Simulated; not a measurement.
# Run report: SnO₂, field-gradient calculation

The run: field-gradient calculation of SnO₂ (Imma, 12 atoms in the cell). Method and program: DFT, PBE, plane waves, PAW, no spin polarisation.

The structure derives from a Materials Project entry. Figures and captions count atoms from 1; the log counts them from 0 in places.

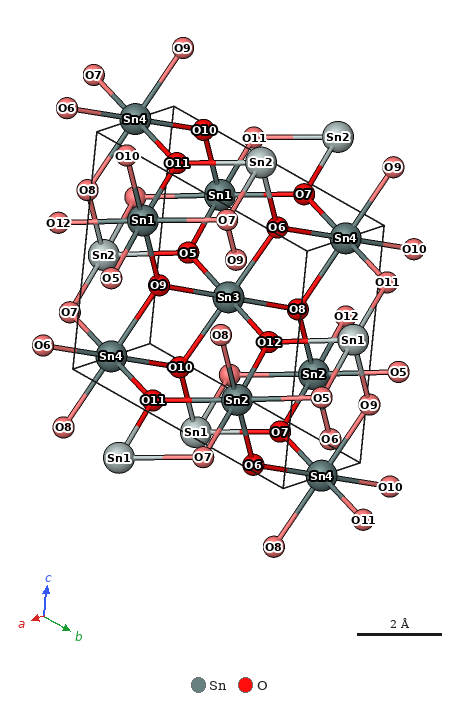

**Figure 1.** The structure (ball-and-stick view of the cell of the calculation, seen slightly off an axis; neighbours outside the cell are drawn fainter; atoms are numbered from 1 in the order of the input). Near neighbours in the crystal (not all of them lie inside the picture): Sn has 6 O at 2.09 to 2.10 Å; O has 3 Sn at 2.09 to 2.10 Å.

## Input file
```yaml
crystal:
  lattice:
    - [-3.248897, 3.41447, 3.414021]
    - [3.248897, -3.41447, 3.414021]
    - [3.248897, 3.41447, -3.414021]
  atoms:
    - { symbol: Sn, position: [0.996401, 0.246401, 0.75] }
    - { symbol: Sn, position: [0.003599, 0.753599, 0.25] }
    - { symbol: Sn, position: [0.5, 0.5, 0.5] }
    - { symbol: Sn, position: [0.5, 0.0, 0.0] }
    - { symbol: O, position: [0.193504, 0.196226, 0.502722] }
    - { symbol: O, position: [0.697565, 0.75406, 0.943505] }
    - { symbol: O, position: [0.193504, 0.690782, 0.997278] }
    - { symbol: O, position: [0.310555, 0.75406, 0.556495] }
    - { symbol: O, position: [0.689445, 0.24594, 0.443505] }
    - { symbol: O, position: [0.302435, 0.24594, 0.056495] }
    - { symbol: O, position: [0.806496, 0.309218, 0.002722] }
    - { symbol: O, position: [0.806496, 0.803774, 0.497278] }
kpoints:
  mp_grid: { grid: [5, 5, 5] }
scf:
  occupations: { method: fermi_dirac, width: 0.05 }
hamiltonian:
  xc: pbe
  pseudopotentials: { kind: paw, frozen_core: stored }
output:
  forces: true
  stress: true
  populations: true
  efg: { quadrupole_moments_barn: { Sn: -0.132, O: -0.02558 } }
  write_density: true
  write_potential: true
  elf: true
  volumetric_format: npy
```

Run on 1 thread of Intel Xeon @ 2.90GHz (Ice Lake), 64 GiB of memory available, shared host.

Run as:
```bash
dft run input.yaml --threads 1 --pin off --max-ram 3072MiB --backend cpu --events-out ev --progress --plain --runs-dir out
```

## Log
```
Sn: output.efg is read without spin–orbit coupling, which moves field gradients at and beside such atoms by some per cent and up to a factor of two; PAW files take it under magnetization.noncollinear and magnetization.spin_orbit
Engine: dft, x86_64-unknown-linux-gnu
Pseudopotentials: kind: paw
Pseudopotential: Sn, paw, valence charge 14, recommended cutoff 420 eV (normal), Sn.paw
Pseudopotential: O, paw, valence charge 6, recommended cutoff 420 eV (normal), O.paw
Functional definition: PBE
  parameter kappa = 0.804
  parameter beta = 0.06672455060314922
  exchange = pbe_x(kappa = kappa, mu = beta*pi^2/3)
  correlation = pbe_c(beta = beta)
Crystal: 12 atoms, lattice volume = 151.491 Å³
Basis set: ecut = 420 eV, 2975 PW (Γ), exchange–correlation on 80×80×80 points (8 copies of the dense FFT grid, shifted against one another)
Bands: 64, of which v1, the nominal top of the filled ones, is band 52 counted from 1 (51 counted from 0)
Symmetry: 8 space group operations
Space group: Imma (ITA 74), of the structure as read, at distance tolerance 5.3e-5 Å
k-points: 27 of 125
Non-local potential: Sn, projectors of the file, l = 0: 2, l = 1: 2, l = 2: 2, l = 3: 2
Non-local potential: O, projectors of the file, l = 0: 2, l = 1: 2, l = 2: 1
PAW form: soft (Blöchl's): semilocal exchange-correlation on the pseudo side does not see the compensation charge
PAW one-centre angular grid: Sn, 590 points (default); XC on 64 Gauss nodes
PAW one-centre angular grid: O, 110 points (default); XC on 64 Gauss nodes
Initial density: superposition of atomic densities (neutral atoms: chi_scale 0, normalization atom), corrected by the library's trained network
Initial wavefunctions: pseudopotential atomic-orbital guess
Functional: x = pbe(κ = 0.804, μ = 0.2195149727645171), c = pbe(β = 0.06672455060314922)
SCF iter   1: F=—  HF=-28635.928026 eV  |F-HF|=—  |Δ(HF+E_count)|=         —  Δρ=1.40e-3  dr2=1.53e-3  ethr=1.77e-3  ⟨swp⟩=5.9  Hψ=7043  notcnv=0  defer=38
preconditioner: auto → Resta (q_TF=auto, 2.563 Å⁻¹)  ε∞=3.6  [insulator: Δε(μ)=0.628 eV  Ē_g=19.207 eV  σ=0.050 eV  W_gap=1.00  n_scr=42 (ndim 8)  ℏωp=30.8 eV  f_vac=0.037  D(μ)=0.00/eV (n_scr^D=0)  ε∞_Penn≈3.6]
SCF iter   2: F=—  HF=-28635.931479 eV  |F-HF|=—  |Δ(HF+E_count)|=   3.45e-3  Δρ=7.01e-4  dr2=3.24e-4  ethr=1.47e-6  ⟨swp⟩=2.5  Hψ=3436  notcnv=0  defer=88
SCF iter   3: F=—  HF=-28635.931888 eV  |F-HF|=—  |Δ(HF+E_count)|=   4.09e-4  Δρ=3.41e-4  dr2=9.23e-5  ethr=3.12e-7  ⟨swp⟩=2.1  Hψ=2307  notcnv=0  defer=88
SCF iter   4: F=—  HF=-28635.932109 eV  |F-HF|=—  |Δ(HF+E_count)|=   2.22e-4  Δρ=6.67e-5  dr2=7.14e-6  ethr=8.88e-8  ⟨swp⟩=2.0  Hψ=2274  notcnv=0  defer=88
SCF iter   5: F=—  HF=-28635.932112 eV  |F-HF|=—  |Δ(HF+E_count)|=   2.67e-6  Δρ=1.73e-5  dr2=3.05e-7  ethr=6.86e-9  ⟨swp⟩=2.6  Hψ=2597  notcnv=0  defer=88
SCF iter   6: F=—  HF=-28635.932112 eV  |F-HF|=—  |Δ(HF+E_count)|=   4.68e-7  Δρ=1.65e-5  dr2=3.43e-7  ethr=9.62e-11  ⟨swp⟩=17.0  Hψ=13765  notcnv=0
SCF iter   7: F=-28635.932112 eV  HF=-28635.932112 eV  |F-HF|=9.10e-9  |Δ(HF+E_count)|=   4.47e-8  Δρ=3.71e-6  dr2=1.73e-8  ethr=9.62e-11  ⟨swp⟩=7.7  Hψ=11463  notcnv=0
SCF 1 converged in 7 iterations: F = -28635.932112 eV  dr2 = 1.73e-8
  greatest PAW one-centre occupation: 0.996 electrons in one spin orbital (limit 2), on the Sn atom at site 3 (counted from 0), in its partial waves of l = 2
SCF converged after 7 iterations
Free energy (F): -28635.932112 eV
Harris-Foulkes:  -28635.932112 eV  (|F-HF|=9.10e-9)
Internal energy: -28635.932082 eV  (E = F + TS)
E sigma→0 (E₀):  -28635.932097 eV
Entropy (-TS):   -0.000031 eV (-0.003 meV/atom)
Fermi energy:    9.014316 eV
--- Per-component energies (eV) ---
  E_band       = -314.646679
  E_kinetic    = 2154.790793
  E_local      = -5935.171625  (includes V_loc(G=0)·N_el)
  E_nonlocal   = 267.514011
  E_hartree    = 3049.577430
  E_xc         = -2106.195903
  E_vxc        = -1122.909930  (∫ρ·V_xc dr)
  E_paw        = -17856.353213  (= ΣΔE_a)
  E_vpaw       = -1778.043279  (= ΣTr[D̂ρ^β])
  E_aug_tail   = 0.019673  (compensation charges beyond the density's cutoff)
  E_ewald      = -8210.113249
  E_smearing   = -0.000031  (= −TS)
  E_closure    = -0.000000  (closes the sum)
  Σ components = -28635.932112   (vs F -28635.932112, Δ=0.00e0)
--- Forces (eV/Å), atoms counted from 1 ---
  atom   1  Sn     0.00000000     0.00000000     0.05904195
  atom   2  Sn     0.00000000     0.00000000    -0.05904195
  atom   3  Sn    -0.00000000     0.00000000     0.00000000
  atom   4  Sn    -0.00000000     0.00000000    -0.00000000
  atom   5  O     -0.03299358     0.00000000    -0.03114980
  atom   6  O      0.00000000    -0.03175328    -0.03265645
  atom   7  O      0.03299358     0.00000000    -0.03114980
  atom   8  O      0.00000000     0.03175328    -0.03265645
  atom   9  O      0.00000000    -0.03175328     0.03265645
  atom  10  O      0.00000000     0.03175328     0.03265645
  atom  11  O     -0.03299358     0.00000000     0.03114980
  atom  12  O      0.03299358     0.00000000     0.03114980
  max |Σ_I F_I| component: 2.08e-17 eV/Å
--- Stress (GPa, compression-positive) ---
       -1.377872       0.000000       0.000000
        0.000000      -0.559815       0.000000
        0.000000       0.000000      -0.530824
  P = ⅓ Tr σ = -0.8228 GPa (-8.228 kbar)
--- PAW observables at the nuclei: V_zz in 10²¹ V/m², potentials from the cell's mean, atoms counted from 1 ---
  atom   1  Sn V_zz =    -4.710030   η = 0.8983   by run symmetry: allowed   C_q = +15.0332 MHz
            electrostatic potential = -8173.331635 V   contact ρ = none
  atom   2  Sn V_zz =    -4.710030   η = 0.8983   by run symmetry: allowed   C_q = +15.0332 MHz
            electrostatic potential = -8173.331635 V   contact ρ = none
  atom   3  Sn V_zz =    -4.690011   η = 0.9026   by run symmetry: allowed   C_q = +14.9693 MHz
            electrostatic potential = -8173.331879 V   contact ρ = none
  atom   4  Sn V_zz =    -4.690011   η = 0.9026   by run symmetry: allowed   C_q = +14.9693 MHz
            electrostatic potential = -8173.331879 V   contact ρ = none
  atom   5  O  V_zz =   -11.589866   η = 0.1336   by run symmetry: allowed   C_q = +7.1686 MHz
            electrostatic potential = -626.205657 V   contact ρ = none
  atom   6  O  V_zz =   -11.584170   η = 0.1340   by run symmetry: allowed   C_q = +7.1651 MHz
            electrostatic potential = -626.204764 V   contact ρ = none
  atom   7  O  V_zz =   -11.589866   η = 0.1336   by run symmetry: allowed   C_q = +7.1686 MHz
            electrostatic potential = -626.205657 V   contact ρ = none
  atom   8  O  V_zz =   -11.584170   η = 0.1340   by run symmetry: allowed   C_q = +7.1651 MHz
            electrostatic potential = -626.204764 V   contact ρ = none
  atom   9  O  V_zz =   -11.584170   η = 0.1340   by run symmetry: allowed   C_q = +7.1651 MHz
            electrostatic potential = -626.204764 V   contact ρ = none
  atom  10  O  V_zz =   -11.584170   η = 0.1340   by run symmetry: allowed   C_q = +7.1651 MHz
            electrostatic potential = -626.204764 V   contact ρ = none
  atom  11  O  V_zz =   -11.589866   η = 0.1336   by run symmetry: allowed   C_q = +7.1686 MHz
            electrostatic potential = -626.205657 V   contact ρ = none
  atom  12  O  V_zz =   -11.589866   η = 0.1336   by run symmetry: allowed   C_q = +7.1686 MHz
            electrostatic potential = -626.205657 V   contact ρ = none
--- Band table (eV; the first three rows and the last of 27) ---
  k-point 0: bands = ["-12.3436", "-12.1329", "-12.1324", "-11.7300", "-11.7297", "-11.6897", "-11.5021", "-11.4756", "-11.4755", "-11.4082", "-11.3789", "-11.3691", "-11.3687", "-11.3251", "-11.3250", "-11.3110", "-11.2855", "-11.2845", "-11.2782", "-11.2780", "-9.9371", "-8.2363", "-8.2330", "-8.2325", "-8.2290", "-7.0526", "-7.0526", "-6.7313", "0.7443", "0.9708", "0.9729", "3.9410", "3.9420", "4.8205", "4.8212", "4.9159", "5.8039", "6.1866", "6.1867", "6.2812", "6.2813", "6.7172", "6.7297", "7.4321", "7.4329", "7.7805", "7.7842", "7.9121", "7.9213", "7.9613", "7.9695", "8.6883", "9.3153", "13.0089", "13.0115", "14.3339", "14.7260", "14.7266", "17.3020", "17.3023", "18.7545", "18.9034", "19.2006", "19.2017"]
  k-point 1: bands = ["-12.2784", "-12.1524", "-12.0806", "-11.7598", "-11.6867", "-11.6564", "-11.5544", "-11.5522", "-11.4835", "-11.4179", "-11.3723", "-11.3642", "-11.3625", "-11.3273", "-11.3250", "-11.3139", "-11.3124", "-11.3089", "-11.2897", "-11.2889", "-9.8208", "-8.4151", "-8.2401", "-8.1360", "-8.1109", "-7.1633", "-7.0461", "-6.8174", "0.8787", "1.1941", "1.3278", "4.1960", "4.1997", "4.4229", "4.9075", "5.0051", "5.0437", "5.8548", "5.9447", "6.0263", "6.1929", "6.7969", "7.0737", "7.1295", "7.1598", "7.6904", "7.7300", "7.7579", "7.8825", "7.9347", "7.9773", "8.5495", "10.4082", "13.1891", "13.3147", "14.3574", "15.2440", "15.2582", "17.0923", "17.5096", "18.1308", "18.7304", "19.0524", "19.2520"]
  k-point 2: bands = ["-12.1340", "-12.1211", "-11.9362", "-11.8495", "-11.8357", "-11.7366", "-11.5641", "-11.5637", "-11.4414", "-11.4109", "-11.3870", "-11.3724", "-11.3567", "-11.3480", "-11.3334", "-11.3299", "-11.3220", "-11.3218", "-11.3107", "-11.3100", "-9.4607", "-8.9165", "-8.1583", "-8.0539", "-7.8088", "-7.4505", "-7.0134", "-6.9575", "1.2719", "1.5245", "2.2511", "3.4292", "4.1377", "4.5506", "4.8691", "4.9005", "5.1972", "5.3100", "5.6286", "5.7725", "6.0116", "6.2163", "6.8083", "7.2373", "7.2741", "7.5216", "7.5433", "7.6758", "7.8675", "7.9278", "8.1022", "8.3180", "11.9963", "13.0966", "13.9874", "14.3836", "16.3878", "16.4263", "16.9705", "17.4459", "17.4937", "17.6872", "19.0911", "19.2603"]
  k-point 26: bands = ["-12.0728", "-12.0722", "-12.0648", "-12.0637", "-11.8646", "-11.6025", "-11.5549", "-11.5547", "-11.4673", "-11.4672", "-11.3594", "-11.3591", "-11.3417", "-11.3379", "-11.3378", "-11.3260", "-11.3208", "-11.3028", "-11.2890", "-11.2889", "-8.9337", "-8.3317", "-8.3307", "-8.2023", "-8.2022", "-7.8244", "-7.0966", "-7.0959", "1.1396", "2.4813", "2.9206", "2.9214", "4.6993", "4.8491", "4.8500", "5.0615", "5.0617", "5.4468", "5.8579", "5.8660", "5.9648", "5.9727", "6.3493", "6.3523", "6.7361", "7.5925", "7.6011", "7.6233", "7.6246", "7.6407", "7.8547", "7.8563", "13.0251", "13.0260", "13.4855", "14.7671", "16.0898", "16.0966", "17.4095", "18.3133", "18.3173", "18.8062", "19.1000", "19.1435"]
--- Löwdin populations: 12 sites ---
  site symbol       q [e]
     0     Sn     12.2850
     1     Sn     12.2850
     2     Sn     12.2850
     3     Sn     12.2850
     4      O      6.7940
     5      O      6.7940
     6      O      6.7940
     7      O      6.7940
     8      O      6.7940
     9      O      6.7940
    10      O      6.7940
    11      O      6.7940
  spilling = 0.004885 (of n_electrons = 104.000000)
```

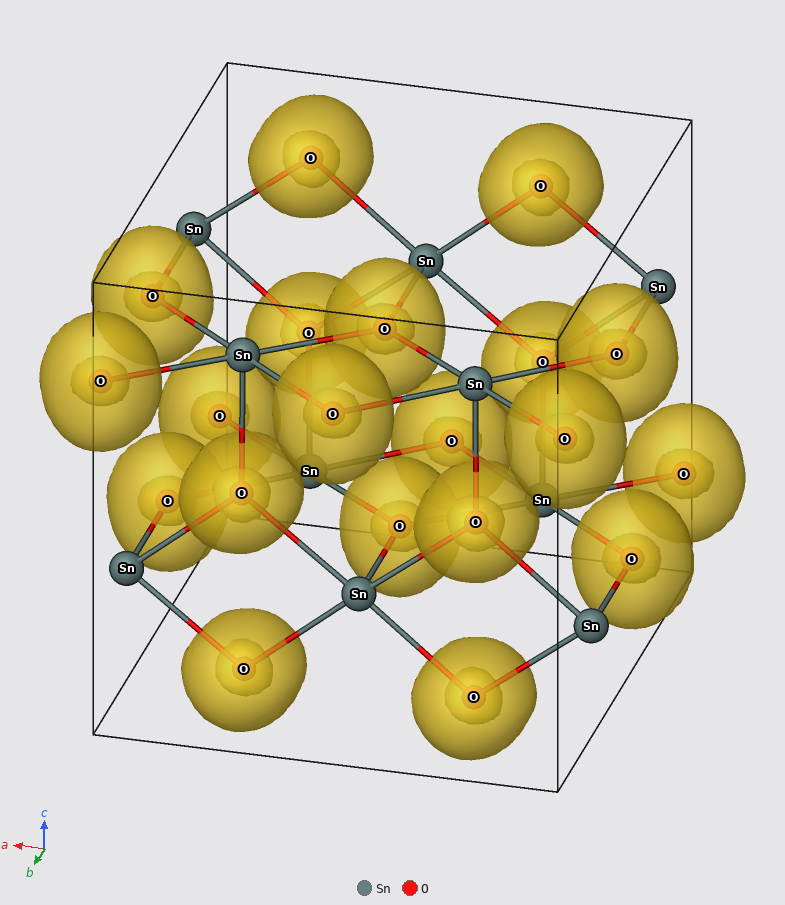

**Figure 2.** Isosurface of the ELF at 0.7 (yellow), seen at an oblique angle. Only the valence region is drawn (cores and ρ < 0.01 e/Å³ removed). Sticks mark near contacts. The outline is the cell set on symmetry axes. Along the contacts the grid gives the following. Sn–O (2.09 Å): the ELF is about 0.25 at the midpoint. In a PAW calculation such maps are meaningful between the atoms, not at the nuclei.

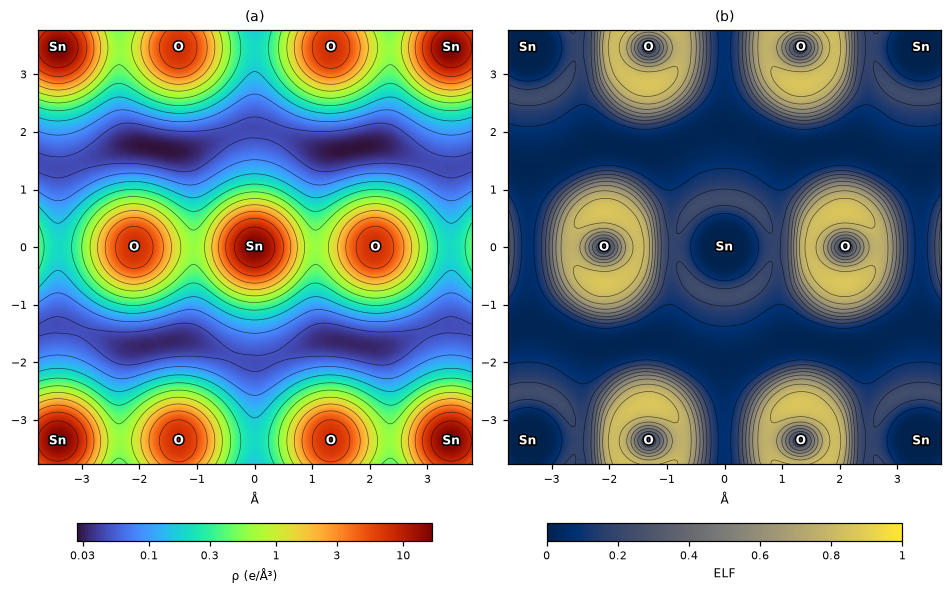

**Figure 3.** (a) valence pseudo-density; (b) ELF on the (100) plane of the conventional cell. The section cuts through Sn and O sites. Sn–O (2.09 Å): ρ at the midpoint is about 0.61 e/Å³; the ELF is about 0.25 at the midpoint. Away from the nuclei the density in this plane falls to 0.03 e/Å³ at its lowest.

## Summary

| quantity | value |
| --- | --- |
| outcome | converged |
| space group (tolerance 0.01 Å) | Imma (74) |
| electrons treated | 104 |
| free energy | −28635.9321 eV |
| Fermi energy | 9.014 eV |
| pressure | −0.82 GPa |
| field gradient V_zz (10²¹ V/m²) | Sn −4.71, Sn −4.71, Sn −4.69, Sn −4.69, O −11.59, O −11.58, O −11.59, O −11.58 (the first 8 of 12 sites) |
| largest force (length of the vector), held atoms and coordinates included | 0.059 eV/Å |
| wall time | 20 s |
| peak memory | 0.57 GiB |

## Notes

Settings chosen away from the usual ones: scf.occupations.method = "fermi_dirac", scf.occupations.width = 0.05. Warnings of the run: the field gradients leave out spin–orbit coupling.
